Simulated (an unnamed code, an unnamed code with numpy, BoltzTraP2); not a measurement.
**NaH: polar coupling, polarons and model mobilities**

Estimate the carrier mobilities of NaH from masses, dielectric constants, phonons and deformation potentials. The cell was relaxed beforehand at this level; its volume lies 5.3 % under that of the starting entry.

Main program and level: unnamed code; DFT PBEsol, scalar-relativistic, plane waves, PAW.

## 1. Starting point

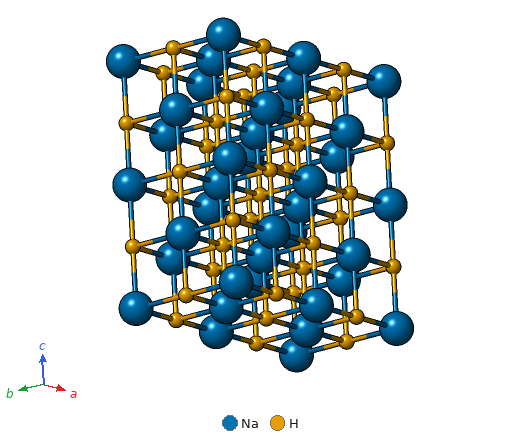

Start, viewed from a free direction; sodium blue, hydrogen orange. 2×1×2 cells are drawn. This picture shows the conventional cell, with its axes. Some periodic images of atoms are drawn too.

## 2. Tight relaxation

The runs that follow take small differences, which need a base closer to rest than an ordinary relaxation gives.

The input, input.yaml:

```yaml
crystal:
  lattice:
    - [0.0, 2.3956887567, 2.3956887567]
    - [2.3956887567, 0.0, 2.3956887567]
    - [2.3956887567, 2.3956887567, 0.0]
  atoms:
    - { symbol: Na, position: [0.0, 0.0, 0.0] }
    - { symbol: H, position: [0.5, 0.5, 0.5] }
kpoints:
  mp_grid: { grid: [8, 8, 8] }
hamiltonian:
  xc: pbesol
scf:
  occupations: { method: fixed }
output:
  forces: true
  stress: true
  eigenvalues: true
relax:
  adjacent_minimum: "off"
  f_tol: 0.001
  max_steps: 60
  cell: { stress_tol: 0.01 }
```

Run with:

```
$ dft run input.yaml --threads 2 --pin off --max-ram 5120MiB --backend cpu --events-out ev --progress --plain --runs-dir out
```

Numbers of over 12 decimals in the logs are rounded to 6 here.

The log of the run:

```text
Engine: dft, aarch64-unknown-linux-gnu
Pseudopotentials: kind: paw
Pseudopotential: Na, paw, valence charge 9, recommended cutoff 420 eV (normal), Na.paw
Pseudopotential: H, paw, valence charge 1, recommended cutoff 420 eV (normal), H.paw
Functional definition: PBEsol
  exchange = pbesol_x
  correlation = pbesol_c
Crystal: 2 atoms, lattice volume = 27.499 Å³
[...]
--- Relaxed structure (1 steps of the walk, 1 accepted, 1 SCFs on fresh bases) ---
  F+E_penalty+E_count = -1491.91058748 eV   max|allowed force component| = 3.944e-31 eV/Å   (the final SCF, on the basis selected at the relaxed cell)
  cell:  # Å, volume = 27.4993 Å³
    - [0.0, 2.3956887567, 2.3956887567]
    - [2.3956887567, 0.0, 2.3956887567]
    - [2.3956887567, 2.3956887567, 0.0]
  atoms:
    - { symbol: Na, position: [0.0, 0.0, 0.0] }
    - { symbol: H, position: [0.5, 0.5, 0.5] }
[key lines of the parts left out:]
SCF converged after 4 iterations
Free energy (F): -1491.910587 eV
Fermi energy:    0.977834 eV
P = ⅓ Tr σ = 0.0054 GPa (0.054 kbar)
```

It took 0.67 s on 2 threads of Arm Neoverse V2, shared host; peak memory 0.25 GiB; 1.1 s of CPU time.

Little changed from the start: no atom moved by 0.005 Å and no cell edge by 0.1 %.

Numbers from this step:

- free energy: -1491.9106 eV
- pressure: 0.005401 GPa
- energy per atom: -745.9553 eV
- volume per atom: 13.75 Å³
- VBM k: 0.25, -0.5, -0.25
- CBM k: 0, 0, -0.5
- gap on the ground-state mesh: 3.607 eV
- direct gap on the ground-state mesh: 4.518 eV

## 3. Curvature at the band edges

Central differences along 13 directions give the curvature at each extremum. Two step lengths are used, which the caption names.

input.yaml, the sections that differ from step 2:

```yaml
scf:
  occupations: { method: gaussian, width: 0.01 }
  n_extra_bands: 8
output:
  eigenvalues: true
  eigenstates:
    kpoints:
      - [0.0, 0.0, -0.5]
      - [0.0, 0.003050286, -0.496949714]
      - [0.003050286, 0.0, -0.496949714]
      - [0.003050286, 0.003050286, -0.5]
      - [0.002156878, 0.002156878, -0.495686245]
      - [-0.002156878, 0.002156878, -0.5]
      - [0.002156878, 0.004313755, -0.497843122]
      - [-0.002156878, 0.0, -0.497843122]
      [... 151 more points cut here ...]
checkpoint:
  read: start.run
  write: ck
  compress: false
  write_wavefunctions: false
  write_every: 100000
# crystal, kpoints, hamiltonian: as in step 2
# relax: removed
```

The log of the run:

```text
Warning: checkpoint.read: basis.xc_grid differs: saved 2, current 1 (points along each axis for each point of the dense box; where the key is left out runs that use forces, runs that use the stress, dielectric runs by a finite field, finite-displacement phonons, runs of phonons.displacement_patterns under a GGA or a meta-GGA, phonons by method: dfpt, dielectric runs by the response, runs on support functions, runs on [...]
[...]
--- Band table (eV; the first three rows and the last of 29) ---
  k-point 0: bands = [... 1 lower, -20.9868, -20.9868, -20.9868, -2.8082, 11.6246, 16.5411, 16.5411, 16.5411, ... 4 higher]
  k-point 1: bands = [... 1 lower, -21.0024, -20.9886, -20.9886, -2.5322, 10.6732, 13.9336, 15.7767, 15.7767, ... 4 higher]
  k-point 2: bands = [... 1 lower, -21.0399, -20.9931, -20.9931, -1.7460, 8.2079, 12.5116, 14.9856, 14.9856, ... 4 higher]
  k-point 28: bands = [... 1 lower, -21.0513, -21.0513, -21.0246, 0.9779, 6.8456, 6.8456, 9.3611, 17.5480, ... 4 higher]
[key lines of the parts left out:]
SCF converged after 2 iterations
Free energy (F): -1491.910583 eV
Fermi energy:    2.781212 eV
```

The job ended after 0.94 s (2 threads; peak memory 0.25 GiB).

This step gave:

```
gap                             : 3.607 eV
least direct gap at the extrema : 4.518 eV
```

Principal masses from central differences at 0.008 and 0.03 1/Å; none where several bands meet, where no mass tensor could be fitted or where the gap at the point is too small for a parabola. Band extrema:

```tsv
band	point	k1	k2	k3	valleys in the zone	degeneracy	E - E_VBM (eV)	direct gap there (eV)	m1 (m_e)	m2 (m_e)	m3 (m_e)	DOS mass of one valley (m_e)	conductivity mass (m_e)	non-parabolicity (1/eV)
conduction	L	0	0	-0.5	4	1	3.607	4.518	0.223	0.999	0.999	0.606	0.462	-
conduction	X	0	-0.5	-0.5	3	1	4.459	4.646	0.328	1.17	1.17	0.768	0.632	-
valence	W	0.25	-0.5	-0.25	6	1	0	5.868	1.08	1.08	3.37	1.58	1.4	-
```

The refined gap is 3.607 eV, within a few meV of the value on the ground-state mesh.

## 4. Deformation potentials

Levels of different cells share no zero. Differences between bands need none; single edges are taken against the potential at the nuclei and a deep semicore band.

This step: DFT PBEsol, scalar-relativistic, plane waves, PAW (unnamed code with numpy post-processing).

Numbers from this step:

```yaml
bulk_modulus: 24 GPa
conduction_volume_potential: 0.008 eV, from the deepest semicore band
valence_volume_potential: 1.566 eV, from the deepest semicore band
c11: 47.3 GPa
c12: 12.3 GPa
c44: 22.4 GPa
u_of_the_l_valleys: -8.946 eV, Herring-Vogt Xi_u of that conduction valley
effective_acoustic_potentials: 5.82 eV, electrons, as the scattering model takes them: the volume part, with a shear part where a uniaxial potential or b and d were obtained; below cubic symmetry the r.m.s. over the strain directions that were run, each counted once
volume_deformation_potential_of_the_gap: -1.559 eV, dE_gap/dlnV
pressure_coefficient_of_the_gap: 65.1 meV/GPa
```

Central differences at +-0.005; hydro per unit volume strain; trig: xy = yz = xz; mean over a degenerate set; potential at the nuclei: smooth potential under a Gaussian of 0.2 Å, mean over atoms; neither reference gives absolute potentials. Deformation, by row:

```tsv
strain	band	point	kx (Å⁻¹)	ky (Å⁻¹)	kz (Å⁻¹)	dE/d(strain), from the electrostatic potential at the nuclei (eV)	the same from the deepest semicore band (eV)	lowest branch less the mean (eV)	highest branch less the mean (eV)
hydro	conduction	L	-0.656	0.656	-0.656	-0.411	0.008	-	-
hydro	valence	W	-1.311	-0.656	0	1.148	1.566	-	-
zz	conduction	L	-0.656	0.656	-0.656	-0.414	0.007	-	-
zz	valence	W	-1.311	-0.656	0	0.704	1.125	-	-
zz	valence	W	-1.311	0	-0.656	2.027	2.449	-	-
trig	conduction	L	-0.656	0.656	-0.656	5.962	5.964	-	-
trig	conduction	L	-0.656	-0.656	-0.656	-17.89	-17.89	-	-
trig	valence	W	-1.311	-0.656	0	-0.002	-0.001	-	-
```

One per cent more volume, by uniform scaling, moves the gap of 3.61 eV by -16 meV.

## 5. Zone-centre phonons and dielectric response

Polar scattering is set by the two dielectric constants and the longitudinal optical modes, which linear response at the zone centre gives.

This step: DFT PBEsol, scalar-relativistic, plane waves, PAW (unnamed code).

input.yaml, the sections that differ from step 3:

```yaml
scf:
  occupations: { method: fixed }
output:
  eigenvalues: true
phonons:
  method: dfpt
  dielectric: true
  rigid_motions: translations
# crystal, kpoints, hamiltonian: as in step 3
# checkpoint: removed
```

The log of the run:

```text
[...]
Crystal: 2 atoms, lattice volume = 27.499 Å³
Basis set: ecut = 420 eV, 537 PW (Γ), exchange–correlation on 48×48×48 points (8 copies of the dense FFT grid, shifted against one another)
Bands: 9, of which v1, the nominal top of the filled ones, is band 5 counted from 1 (4 counted from 0)
Symmetry: 48 space group operations
k-points: 59 of 512 (irreducible under 8 space group operations, time reversal used)
[...]
optical modes at Γ + LO–TO along q̂ = [1.0000, 0.0000, 0.0000]:
      ω (cm⁻¹)  modes    IR ((D/Å)²/amu)
[...]
optical modes at Γ + LO–TO along q̂ = [0.0000, 1.0000, 0.0000]:
      ω (cm⁻¹)  modes    IR ((D/Å)²/amu)
        519.44      2            43.9839
        891.36      1            21.9920
  optical modes at Γ + LO–TO along q̂ = [0.0000, 0.0000, 1.0000]:
      ω (cm⁻¹)  modes    IR ((D/Å)²/amu)
        519.44      2            43.9839
        891.36      1            21.9920
[key lines of the parts left out:]
SCF converged after 6 iterations
Free energy (F): -1491.910587 eV
Fermi energy:    0.977836 eV
```

Elapsed: 6 s, on 2 threads; peak memory 0.34 GiB.

This step gave:

```yaml
gamma_frequencies: 0, 0, 0, 519.4, 519.4, 519.4 cm⁻¹ (negative: imaginary), no LO-TO term
point_group: m-3m
```

ε∞:

```
3.25 0.00 0.00
0.00 3.25 0.00
0.00 0.00 3.25
```

ε₀ (ions relaxed, fixed cell):

```
9.57 0.00 0.00
0.00 9.57 0.00
0.00 0.00 9.57
```

Born charge (rows field, columns displacement) (e), principal values of the symmetric part by kind of site:

```tsv
atom	atoms with these values	low	middle	high	mean
Na1	1	0.9594	0.9594	0.9594	0.9594
H2	1	-0.9594	-0.9594	-0.9594	-0.9594
```

In full for H2:

```
-0.9594  0.0000  0.0000
 0.0000 -0.9594  0.0000
 0.0000  0.0000 -0.9594
```

Transverse modes. Infrared lines, with heights relative to the strongest:

```tsv
position (cm⁻¹)	label	IR intensity ((D/A)^2/amu), degenerate modes summed, relative
519	T1u	100
```

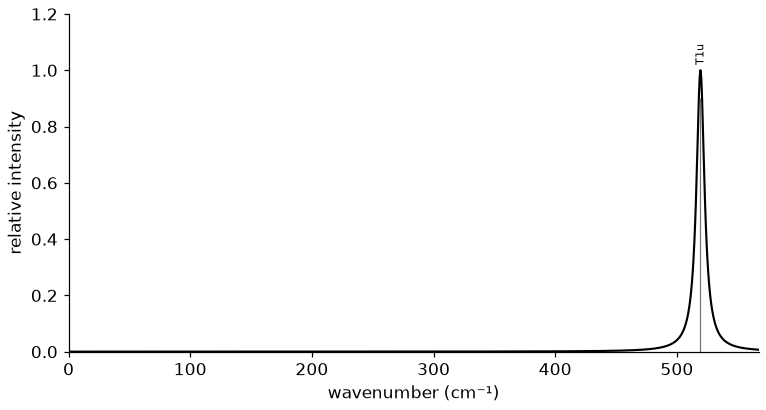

The infrared spectrum, broadened with Lorentzians of width 8 cm⁻¹; bars mark the lines.

No LO-TO term; unit eigenvectors of the mass-weighted matrix. The modes at Γ (shares of kinetic energy by element, %):

```tsv
mode	frequency (cm⁻¹)	symmetry	Na %	H %
1	0.0	T1u	96	4
2	0.0	T1u	96	4
3	0.0	T1u	96	4
4	519.4	T1u	4	96
5	519.4	T1u	4	96
6	519.4	T1u	4	96
```

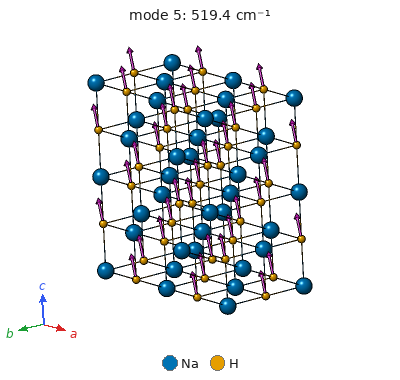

Displacement patterns of mode 5 at Γ; arrows are exaggerated. 2×1×2 conventional cells are drawn. Some periodic images of atoms are drawn too.

The ions raise the dielectric constant from 3.25 to 9.57, as means over the axes. At Γ itself the modes leave out the LO-TO term; with it the longitudinal polar modes lie above their transverse partners.

## 6. Models fed with these numbers

The masses and dielectric data now enter closed formulas: Feynman's polaron for polar coupling, and, with the potentials and the stiffness, relaxation times for acoustic, polar and impurity scattering.

This step: DFT PBEsol, scalar-relativistic, plane waves, PAW (unnamed code with numpy post-processing).

Numbers from this step:

| Quantity | Value |
| --- | --- |
| electron hydrogenic level | 68.6 meV, effective-mass donor or acceptor, conductivity mass and static constant |
| electron bohr radius | 11 Å |
| Fröhlich estimate of the gap shift | -507 meV, zero-point, weak-coupling estimate |

Parabolic valleys; elastic rates added, polar scattering with in-scattering (Rode's ladder). Electrons at 300 K, model:

```tsv
n = N_ionised (cm^-3)	mobility (cm²/Vs)	|S| (uV/K)	conductivity (S/cm)	power factor (uW/cm K²)
1.00e15	219	1102	0.0351	0.0426
1.00e16	214	906	0.343	0.282
1.00e17	193	715	3.09	1.58
1.00e18	141	530	22.6	6.37
1.00e19	90.4	337	145	16.5
1.00e20	68.9	137	1100	20.8
```

Parabolic valleys; elastic rates added, polar scattering with in-scattering (Rode's ladder). Holes at 300 K, model:

```tsv
n = N_ionised (cm^-3)	mobility (cm²/Vs)	|S| (uV/K)	conductivity (S/cm)	power factor (uW/cm K²)
1.00e15	83.4	1272	0.0134	0.0216
1.00e16	82.3	1075	0.132	0.152
1.00e17	76.1	881	1.22	0.946
1.00e18	56.3	696	9.02	4.36
1.00e19	30.4	507	48.8	12.5
1.00e20	22.5	292	360	30.7
```

Isotropic Froehlich model, one effective LO mode; binding, v, w, mass and radius near 0 K, while the mobility takes v and w at 300 K. Polarons, by row:

```tsv
carrier	Froehlich alpha	alpha hw (meV)	Feynman binding energy (meV)	v	w	model mass v²/w² (band masses)	radius (Å)	Hellwarth mobility at 300 K (cm²/Vs)
electron	1.75	194	199	3.16	2.71	1.36	14.2	94.8
hole	2.83	313	327	3.35	2.53	1.75	6.77	14.8
```

300 K, model. Mobility against carriers; values in cm²/Vs:

```tsv
carriers (cm^-3)	electron, mobility	hole, mobility
1.0e15	219	83.4
1.0e16	214	82.3
1.0e17	193	76.1
1.0e18	141	56.3
1.0e19	90.4	30.4
1.0e20	68.9	22.5
```

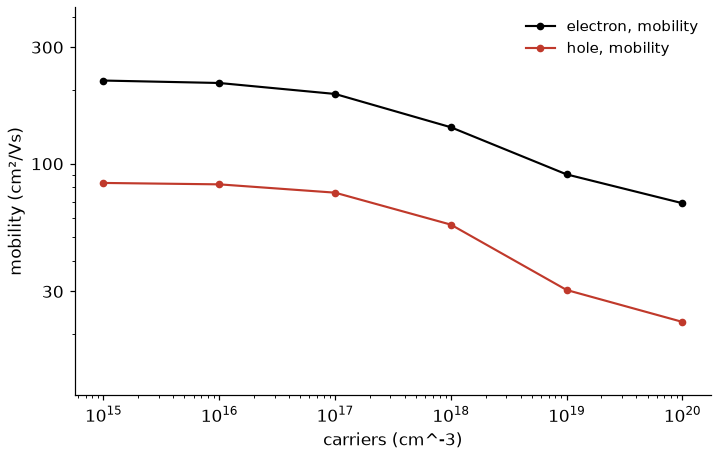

Mobility, plotted against carriers.

Models at n = N_ionised = 1e16 cm^-3; no intervalley or optical deformation scattering. Electron mobility against temperature; values in cm²/Vs:

```tsv
temperature (K)	Hellwarth polaron	acoustic	polar optical	impurity	total
100	1.9e5	2200	2.7e6	8870	1370
150	3750	1200	38700	14300	908
200	571	779	4640	20200	575
300	94.8	424	522	33200	214
400	40.5	275	163	47700	95.8
500	24.8	197	77.3	63300	53
700	14.4	119	31.9	97600	24.5
```

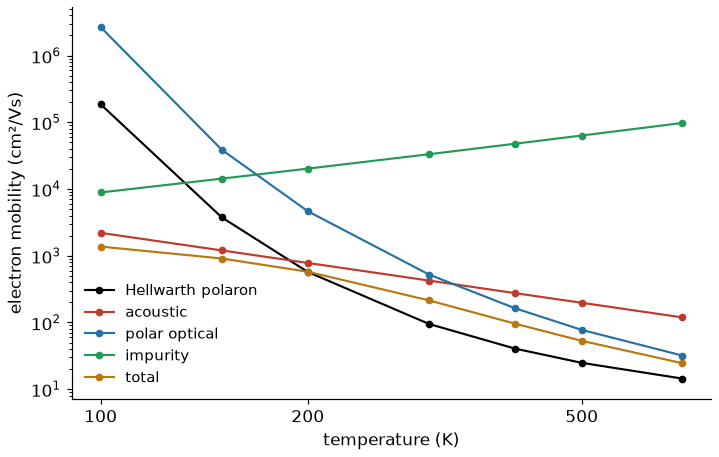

Electron mobility against temperature.

Models at n = N_ionised = 1e16 cm^-3; no intervalley or optical deformation scattering. Table of hole mobility by temperature; values in cm²/Vs:

```tsv
temperature (K)	Hellwarth polaron	acoustic	polar optical	impurity	total
100	29200	2370	5.4e5	4040	1100
150	587	1290	7890	6620	758
200	89.3	839	947	9460	375
300	14.8	456	107	15800	82.3
400	6.28	297	33.2	22800	29.1
500	3.84	212	15.8	30500	14.5
700	2.26	128	6.5	47300	6.15
```

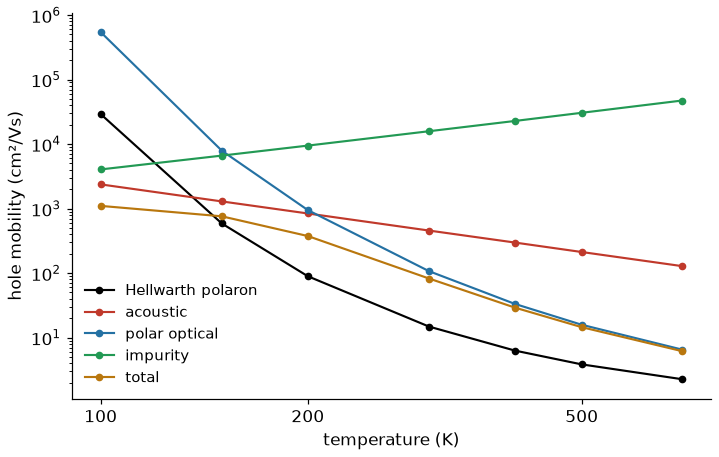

Hole mobility, plotted against temperature.

Formulas: α = (e²/4πε₀ħ)(1/ε∞ − 1/ε₀)√(m/2ħω) with the density-of-states mass of one valley; Feynman's variational v and w at temperature (Ōsaka), with Hellwarth's mobility on the conductivity mass; acoustic rate ∝ D² kT g(E)/C; Brooks–Herring impurities; elastic rates added at each energy, and the polar term solved with its in-scattering on Rode's ladder of energies E ± ħω; hydrogenic level 13.6 eV · m/ε₀² on the conductivity mass. The relaxation-time rows were computed again from the same inputs, since a first pass had left out the in-scattering and read low.

The models took:

| Property | Result |
| --- | --- |
| masses from | DFT PBEsol, scalar-relativistic, plane waves, PAW  |
| coupling from | DFT PBEsol, scalar-relativistic, plane waves, PAW  |
| ε∞ | 3.251  |
| ε static | 9.573  |
| LO energy | 110.5 meV, effective (Hellwarth-Biaggio B) |
| longitudinal modulus | 51.2 GPa |
| potential reference | deepest semicore band  |
| electron DOS mass | 0.606 m_e, one valley and band |
| electron conductivity mass | 0.462 m_e |
| electron valleys or bands | 4  |
| electron deformation potential | 5.82 eV (0.5 at least) |
| hole DOS mass | 1.58 m_e, one valley and band |
| hole conductivity mass | 1.4 m_e |
| hole valleys or bands | 6  |
| hole deformation potential | 1.57 eV (0.5 at least) |

## 7. Outcome

| Property | Result |
| --- | --- |
| electron polaron | α = 1.75, binding 199 meV, Hellwarth mobility (polar modes) 94.8 cm²/Vs at 300 K |
| hole polaron | α = 2.83, binding 327 meV, Hellwarth mobility (polar modes) 14.8 cm²/Vs at 300 K |
| electron mobility, model, 300 K, 1e17 cm⁻³ | 193 cm²/Vs |
| hole mobility, model, 300 K, 1e17 cm⁻³ | 76.1 cm²/Vs |
| electron hydrogenic level | 68.6 meV, effective-mass donor or acceptor, conductivity mass and static constant |
| electron bohr radius | 11 Å |
| Fröhlich estimate of the gap shift | -507 meV, zero-point, weak-coupling estimate |

In words: The relaxation-time mobilities include in-scattering, computed again from the inputs after a first pass without it. Both carriers couple with intermediate strength, and form large polarons of raised mass. The continuum model cannot tell whether a carrier traps itself on a few atoms, as holes do in many halides and oxides. Two models stand side by side: the polaron model dresses the carrier and counts polar modes alone, while the relaxation-time model keeps the bare mass and adds acoustic and impurity scattering, so their mobilities need not agree. Hellwarth's formula also reads low where kT is well under the phonon energy, by about 3kT/2ħω. For electrons at 300 K and 1e16 cm⁻³ the acoustic scattering limits the model's mobility. For holes at 300 K and 1e16 cm⁻³ the polar optical scattering limits the model's mobility. These are closed-form models on parabolic, isotropic bands, good for trends. They leave out intervalley, optical deformation and piezoelectric scattering, so where polar coupling is weak the mobilities can be several times too high, for holes up to ten times. Semilocal functionals usually give gaps that are too small, and light masses that are too light along with them.

[Launcher and loader lines and one remark on files are left out of these logs.]

[Logs are printed without paths, hosts, clocks, repeated set-up lines and the standing remarks that a program may print on its own settings, such as how far it seeks lower states.]

[Hosts, paths, dates, database ids (printed as entryN), source tags and the programs' standing remarks are cut or masked in the printed files.]
